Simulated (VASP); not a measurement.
Efg calculation of BeS

The run: efg calculation of BeS (F-43m, 2 atoms in the cell). Method and program: Kohn-Sham DFT of a periodic cell, PBE, VASP PAW PBE potentials, recommended, no spin polarisation (VASP 6.6.1).

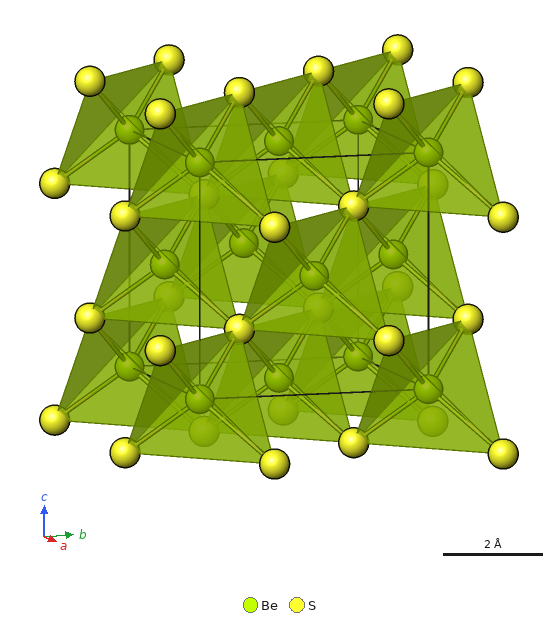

Figure 1. The structure as given in the input (polyhedral view of the cell 4 times as large as that of the calculation, set on its symmetry axes, seen slightly off an axis; polyhedra are completed across the faces of the cell).

## INCAR
```
SYSTEM = BeS
PREC = Accurate
ENCUT = 520
EDIFF = 1E-8
ISMEAR = -1
SIGMA = 0.02
LREAL = .False.
LASPH = .True.
NELM = 100
ALGO = Normal
ISIF = 2
LWAVE = .False.
LCHARG = .False.
GGA = PE
LEFG = .True.
NBANDS = 11
```

## KPOINTS
```
Automatic mesh
0
Gamma
  10 10 10
  0 0 0
```

## POSCAR
```
BeS
1.0
    0.0000000000      2.4250000000      2.4250000000
    2.4250000000      0.0000000000      2.4250000000
    2.4250000000      2.4250000000      0.0000000000
Be S
1 1
Direct
    0.0000000000      0.0000000000      0.0000000000
    0.2500000000      0.2500000000      0.2500000000
```

Hardware: 1 thread of Intel Xeon (Granite Rapids), 64 GiB of memory available, shared host.

Run as:
```bash
cat potpaw_PBE.64/Be/POTCAR potpaw_PBE.64/S/POTCAR > POTCAR
mpirun -np 1 vasp_std > vasp.out
```

## OSZICAR
```
N       E                     dE             d eps       ncg     rms          rms(c)
DAV:   1     0.219588181998E+02    0.21959E+02   -0.38028E+03  1034   0.621E+02
DAV:   2    -0.884940147179E+01   -0.30808E+02   -0.29275E+02  1329   0.119E+02
DAV:   3    -0.101768177792E+02   -0.13274E+01   -0.13241E+01  1332   0.243E+01
DAV:   4    -0.101860289452E+02   -0.92112E-02   -0.92090E-02  1244   0.230E+00
DAV:   5    -0.101861006961E+02   -0.71751E-04   -0.71750E-04  1350   0.205E-01    0.567E+00
DAV:   6    -0.100507572225E+02    0.13534E+00   -0.11651E-01  1198   0.164E+00    0.386E+00
DAV:   7    -0.100098338805E+02    0.40923E-01   -0.11858E-01  1273   0.181E+00    0.993E-01
DAV:   8    -0.100110336773E+02   -0.11998E-02   -0.65567E-03  1325   0.417E-01    0.146E-01
DAV:   9    -0.100111259141E+02   -0.92237E-04   -0.50215E-04  1278   0.142E-01    0.291E-02
DAV:  10    -0.100111652313E+02   -0.39317E-04   -0.70345E-05  1243   0.467E-02    0.988E-03
DAV:  11    -0.100111708274E+02   -0.55962E-05   -0.16712E-05  1289   0.215E-02    0.855E-03
DAV:  12    -0.100111710871E+02   -0.25965E-06   -0.39920E-07  1302   0.448E-03    0.271E-03
DAV:  13    -0.100111712383E+02   -0.15120E-06   -0.12194E-07  1229   0.185E-03    0.320E-03
DAV:  14    -0.100111711839E+02    0.54373E-07   -0.10494E-08   944   0.516E-04    0.711E-04
DAV:  15    -0.100111711766E+02    0.73770E-08   -0.14082E-09   650   0.227E-04
   1 F= -.10011171E+02 E0= -.10011171E+02  d E =-.380854E-12
```

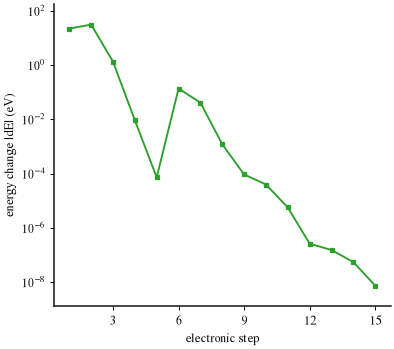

Figure 2. Convergence of the self-consistent field: energy change |dE| against the electronic step. It takes 15 electronic steps. The density is held fixed in the first few steps, and dE rises again when its update begins.

## Parts of OUTCAR
```
SYSTEM = BeS
   PREC = Accurate
   ENCUT = 520
   EDIFF = 1E-8
   ISMEAR = -1
   LREAL = .False.
   LASPH = .True.
   NELM = 100
   ISIF = 2
   GGA = PE

 ion  position               nearest neighbor table
   1  0.000  0.000  0.000-   2 2.10   2 2.10   2 2.10   2 2.10
   2  0.250  0.250  0.250-   1 2.10   1 2.10   1 2.10   1 2.10

  LATTYP: Found a face centered cubic cell.
 ALAT       =     4.8500000000

  Lattice vectors:

 A1 = (   0.0000000000,   2.4250000000,   2.4250000000)
 A2 = (   2.4250000000,   0.0000000000,   2.4250000000)
 A3 = (   2.4250000000,   2.4250000000,   0.0000000000)

Analysis of symmetry for initial positions (statically):
=====================================================================
 Subroutine PRICEL returns:
 Original cell was already a primitive cell.

 Routine SETGRP: Setting up the symmetry group for a
 face centered cubic supercell.

 Subroutine GETGRP returns: Found 24 space group operations
 (whereof 24 operations were pure point group operations)
 out of a pool of 48 trial point group operations.

The static configuration has the point symmetry T_d .

Analysis of symmetry for dynamics (positions and initial velocities):
=====================================================================
 Subroutine PRICEL returns:
 Original cell was already a primitive cell.

 Routine SETGRP: Setting up the symmetry group for a
 face centered cubic supercell.

 Subroutine GETGRP returns: Found 24 space group operations
 (whereof 24 operations were pure point group operations)
 out of a pool of 48 trial point group operations.

The dynamic configuration has the point symmetry T_d .

 Subroutine INISYM returns: Found 24 space group operations
 (whereof 24 operations are pure point group operations),
 and found     1 'primitive' translations

----------------------------------------------------------------------------------------

                                     Primitive cell

  volume of cell :      28.5210

  direct lattice vectors                    reciprocal lattice vectors
     0.000000000  2.425000000  2.425000000    -0.206185567  0.206185567  0.206185567
     2.425000000  0.000000000  2.425000000     0.206185567 -0.206185567  0.206185567
     2.425000000  2.425000000  0.000000000     0.206185567  0.206185567 -0.206185567

  length of vectors
     3.429467889  3.429467889  3.429467889     0.357123878  0.357123878  0.357123878

  position of ions in fractional coordinates (direct lattice)
     0.000000000  0.000000000  0.000000000
     0.250000000  0.250000000  0.250000000

  ion indices of the primitive-cell ions
   primitive index   ion index
                 1           1
                 2           2

----------------------------------------------------------------------------------------

 KPOINTS: Automatic mesh

Automatic generation of k-mesh.
 Grid dimensions read from file:
 generate k-points for:   10   10   10

 Generating k-lattice:

  Cartesian coordinates                     Fractional coordinates (reciprocal lattice)
    -0.020618557  0.020618557  0.020618557     0.100000000  0.000000000  0.000000000
     0.020618557 -0.020618557  0.020618557     0.000000000  0.100000000  0.000000000
     0.020618557  0.020618557 -0.020618557     0.000000000  0.000000000  0.100000000

  Length of vectors
     0.035712388  0.035712388  0.035712388

  Shift w.r.t. Gamma in fractional coordinates (k-lattice)
     0.000000000  0.000000000  0.000000000

 Subroutine IBZKPT returns following result:
 ===========================================

 Found     47 irreducible k-points:

 Following reciprocal coordinates:
            Coordinates               Weight
  0.000000  0.000000  0.000000      1.000000
  0.100000  0.000000  0.000000      8.000000
  0.200000  0.000000  0.000000      8.000000
  0.300000  0.000000  0.000000      8.000000
  0.400000  0.000000  0.000000      8.000000
  0.500000  0.000000  0.000000      4.000000
  0.100000  0.100000  0.000000      6.000000
  0.200000  0.100000  0.000000     24.000000
  0.300000  0.100000  0.000000     24.000000
  0.400000  0.100000  0.000000     24.000000
  0.500000  0.100000  0.000000     24.000000
 -0.400000  0.100000  0.000000     24.000000
 -0.300000  0.100000  0.000000     24.000000
 -0.200000  0.100000  0.000000     24.000000
 -0.100000  0.100000  0.000000     12.000000
  0.200000  0.200000  0.000000      6.000000
  0.300000  0.200000  0.000000     24.000000
  0.400000  0.200000  0.000000     24.000000
  0.500000  0.200000  0.000000     24.000000
 -0.400000  0.200000  0.000000     24.000000
 -0.300000  0.200000  0.000000     24.000000
 -0.200000  0.200000  0.000000     12.000000
  0.300000  0.300000  0.000000      6.000000
  0.400000  0.300000  0.000000     24.000000
 [... further k-points ...]
   k-points           NKPTS =     47   k-points in BZ     NKDIM =     47   number of bands    NBANDS=     11
   number of dos      NEDOS =    301   number of ions     NIONS =      2
   total plane-waves  NPLWV =  21952
   dimension x,y,z NGX =    28 NGY =   28 NGZ =   28
   dimension x,y,z NGXF=    56 NGYF=   56 NGZF=   56
   ions per type =               1   1
   NGX,Y,Z   is equivalent  to a cutoff of  13.57, 13.57, 13.57 a.u.
   NGXF,Y,Z  is equivalent  to a cutoff of  27.15, 27.15, 27.15 a.u.
 SYSTEM =  BeS
   PREC   = accura    normal or accurate (medium, high low for compatibility)
   ISTART =      0    job   : 0-new  1-cont  2-samecut
   ICHARG =      2    charge: 1-file 2-atom 10-const
   ISPIN  =      1    spin polarized calculation?
   LNONCOLLINEAR =      F non collinear calculations
   LSORBIT =      F    spin-orbit coupling
   LASPH  =      T    aspherical Exc in radial PAW
   ENCUT  =  520.0 eV  38.22 Ry    6.18 a.u.   6.38  6.38  6.38*2*pi/ulx,y,z
   NELM   =    100;   NELMIN=  2; NELMDL= -5     # of ELM steps
   EDIFF  = 0.1E-07   stopping-criterion for ELM
   LREAL  =      F    real-space projection
   EDIFFG = 0.1E-06   stopping-criterion for IOM
   NSW    =      0    number of steps for IOM
   IBRION =     -1    ionic relax: 0-MD 1-quasi-New 2-CG
   NFREE  =      0    steps in history (QN), initial steepest desc. (CG)
   ISIF   =      2    stress and relaxation
   ISYM   =      2    0-nonsym 1-usesym 2-fastsym
   POTIM  = 0.5000    time-step for ionic-motion
   TEBEG  =    0.0;   TEEND  =   0.0 temperature during run
   PSTRESS=    0.0 pullay stress
   NELECT =       8.0000    total number of electrons
   NUPDOWN=      -1.0000    fix difference up-down
   EMIN   =  10.00;   EMAX   =-10.00  energy-range for DOS
   EFERMI =   0.00;   METHOD = LEGACY
   ISMEAR =    -1;   SIGMA  =   0.02  broadening in eV -4-tet -1-fermi 0-gaus
   EFERMI_NEDOS =   21; number of points for ismear=-14 and -15
   IALGO  =     38    algorithm
   IMIX   =      4    mixing-type and parameters
     AMIX     =   0.40;   BMIX     =  1.00
     AMIX_MAG =   1.60;   BMIX_MAG =  1.00
  volume/ion in A,a.u.               =      14.26        96.23
  Fermi-wavevector in a.u.,A,eV,Ry     =   1.071642  2.025110 15.625158  1.148417
  Thomas-Fermi vector in A             =   2.207388
   LORBIT       =      0    0 simple, 1 ext, 2 COOP (PROOUT), +10 PAW based schemes
   GGA     = PE    functional components
   LHFCALC =     F    Hartree Fock is set to
   AEXX    =    0.0000 exact exchange contribution
   IVDW    =     0    specifies the selected vdW correction
   LEPSILON=     F    determine dielectric tensor
   LRPA    =     F    only Hartree local field effects (RPA)
 non-spin polarized calculation
  energy-cutoff  :      520.00
  volume of cell :       28.52
 maximum number of plane-waves:       785
 NGX is ok and might be reduce to    28
   NGX = 13   NGY = 13   NGZ = 13

 number of electron       7.9999999 magnetization

 Free energy of the ion-electron system (eV)
  ---------------------------------------------------
  ext. energy  EPLUGINS =         0.00000000
  ---------------------------------------------------
  free energy    TOTEN  =       -10.01117118 eV

  energy without entropy =      -10.01117118  energy(sigma->0) =      -10.01117118

 E-fermi :   4.6298     XC(G=0):  -9.7308     alpha+bet :-11.6384

 val. band max:        4.1748410117   @ k =   0.0000   0.0000   0.0000
 cond. band min:       7.2857581558   @ k =   0.5000   0.5000   0.0000
 fundamental gap:      3.1109171441
 Fermi energy:         4.6298379468

 k-point     1 :       0.0000    0.0000    0.0000
  band No.  band energies     occupation
      1      -9.5180      2.00000
      2       4.1748      2.00000
      3       4.1748      2.00000
      4       4.1748      2.00000
      5       9.8446      0.00000
      6       9.8446      0.00000
      7       9.8446      0.00000
      8      10.0609      0.00000
      9      16.9886      0.00000
     10      16.9886      0.00000
     11      19.0473      0.00000

 k-point     2 :       0.1000    0.0000    0.0000
  band No.  band energies     occupation
      1      -9.4037      2.00000
      2       3.3514      2.00000
      3       4.0420      2.00000
      4       4.0420      2.00000
      5       9.7920      0.00000
      6      10.0846      0.00000
      7      10.0846      0.00000
      8      10.9485      0.00000
      9      16.4778      0.00000
     10      16.4778      0.00000
     11      18.9607      0.00000

 k-point     3 :       0.2000    0.0000    0.0000
  band No.  band energies     occupation
      1      -9.0777      2.00000
      2       1.7141      2.00000
      3       3.7399      2.00000
      4       3.7399      2.00000
      5       9.7539      0.00000
      6      10.5681      0.00000
      7      10.5681      0.00000
      8      12.6197      0.00000
      9      15.9818      0.00000
     10      15.9818      0.00000
     11      18.6058      0.00000

 k-point     4 :       0.3000    0.0000    0.0000
  band No.  band energies     occupation
      1      -8.6019      2.00000
      2       0.0846      2.00000
      3       3.4305      2.00000
      4       3.4305      2.00000
      5       9.7091      0.00000
      6      10.8280      0.00000
      7      10.8280      0.00000
      8      14.1769      0.00000
      9      16.4239      0.00000
     10      16.4239      0.00000
     11      18.3826      0.00000

 k-point     5 :       0.4000    0.0000    0.0000
  band No.  band energies     occupation
      1      -8.1244      2.00000
      2      -1.1396      2.00000
      3       3.2160      2.00000
      4       3.2160      2.00000
      5       9.6698      0.00000
      6      10.7915      0.00000
      7      10.7915      0.00000
      8      15.1239      0.00000
      9      17.8296      0.00000
     10      17.8296      0.00000
     11      18.7710      0.00000

 [... the levels of 18 k-points are left out ...]

 k-point    24 :       0.4000    0.3000    0.0000
  band No.  band energies     occupation
      1      -7.9229      2.00000
      2       0.0128      2.00000
      3       1.7258      2.00000
      4       1.9859      2.00000
      5       8.2402      0.00000
      6      10.0305      0.00000
      7      14.3271      0.00000
      8      14.4481      0.00000
      9      17.9430      0.00000
     10      19.5385      0.00000
     11      21.0062      0.00000

 [... further k-points ...]

------------------------ aborting loop because EDIFF is reached ----------------------------------------

  FORCE on cell =-STRESS in cart. coord.  units (eV):
  Direction    XX          YY          ZZ          XY          YZ          ZX
  --------------------------------------------------------------------------------------
  -------------------------------------------------------------------------------------
  Total        0.2760320      0.2760320      0.2760320      0.0000000      0.0000000      0.0000000
  in kB       15.5061802     15.5061802     15.5061802      0.0000000      0.0000000      0.0000000
  external PRESSURE =      15.5061802 kB  Pullay stress =       0.0000000 kB

 VOLUME and BASIS-vectors are now :
 -----------------------------------------------------------------------------
  energy-cutoff  :      520.00
  volume of cell :       28.52
      direct lattice vectors                 reciprocal lattice vectors
     0.000000000  2.425000000  2.425000000    -0.206185567  0.206185567  0.206185567
     2.425000000  0.000000000  2.425000000     0.206185567 -0.206185567  0.206185567
     2.425000000  2.425000000  0.000000000     0.206185567  0.206185567 -0.206185567

 POSITION                                       TOTAL-FORCE (eV/Angst)
 -----------------------------------------------------------------------------------
      0.00000      0.00000      0.00000         0.000000     -0.000000      0.000000
      1.21250      1.21250      1.21250        -0.000000      0.000000     -0.000000
 -----------------------------------------------------------------------------------
    total drift:                               -0.000000     -0.000000      0.000000

  FREE ENERGIE OF THE ION-ELECTRON SYSTEM (eV)
  ---------------------------------------------------
  free  energy   TOTEN  =       -10.0111711766 eV

  energy  without entropy=      -10.0111711766  energy(sigma->0) =      -10.01117118

 Electric field gradients (V/A^2)
---------------------------------------------------------------------
 ion       V_xx      V_yy      V_zz      V_xy      V_xz      V_yz
---------------------------------------------------------------------
   1      -0.000    -0.000    -0.000    -0.000    -0.000    -0.000
   2       0.000     0.000     0.000     0.000     0.000     0.000
---------------------------------------------------------------------

 Electric field gradients after diagonalization (V/A^2)
 (convention: |V_zz| > |V_xx| > |V_yy|)
----------------------------------------------------------------------
 ion       V_xx      V_yy      V_zz     asymmetry (V_yy - V_xx)/ V_zz
----------------------------------------------------------------------
   1       0.000     0.000    -0.000       0.000
   2      -0.000    -0.000     0.001       0.000
----------------------------------------------------------------------

           NMR quadrupolar parameters

 Cq : quadrupolar parameter    Cq=e*Q*V_zz/h
 eta: asymmetry parameters     (V_yy - V_xx)/ V_zz
 Q  : nuclear electric quadrupole moment in mb (millibarn)
----------------------------------------------------------------------
 ion       Cq(MHz)       eta       Q (mb)
----------------------------------------------------------------------
   1      -0.000       0.000       1.000
   2       0.000       0.000       1.000
----------------------------------------------------------------------
```

## CONTCAR
```
BeS
   1.00000000000000
     0.0000000000000000    2.4249999999999998    2.4249999999999998
     2.4249999999999998    0.0000000000000000    2.4249999999999998
     2.4249999999999998    2.4249999999999998    0.0000000000000000
  Be              S
     1     1
Direct
     0.0000000000000000    0.0000000000000000    0.0000000000000000
     0.2500000000000000    0.2500000000000000    0.2500000000000000

  0.00000000E+00  0.00000000E+00  0.00000000E+00
  0.00000000E+00  0.00000000E+00  0.00000000E+00
```

## Summary

| quantity | value |
| --- | --- |
| outcome | converged |
| space group (tolerance 0.01 Å) | F-43m (216) |
| electrons treated | 8 |
| free energy | −10.0112 eV |
| Fermi energy of the self-consistent step | 4.630 eV |
| gap on the k-point mesh | 3.11 eV |
| pressure | 1.55 GPa |
| largest force (length of the vector) | under 0.001 eV/Å |
| wall time | 7.8 s |
| peak memory | 0.15 GiB |
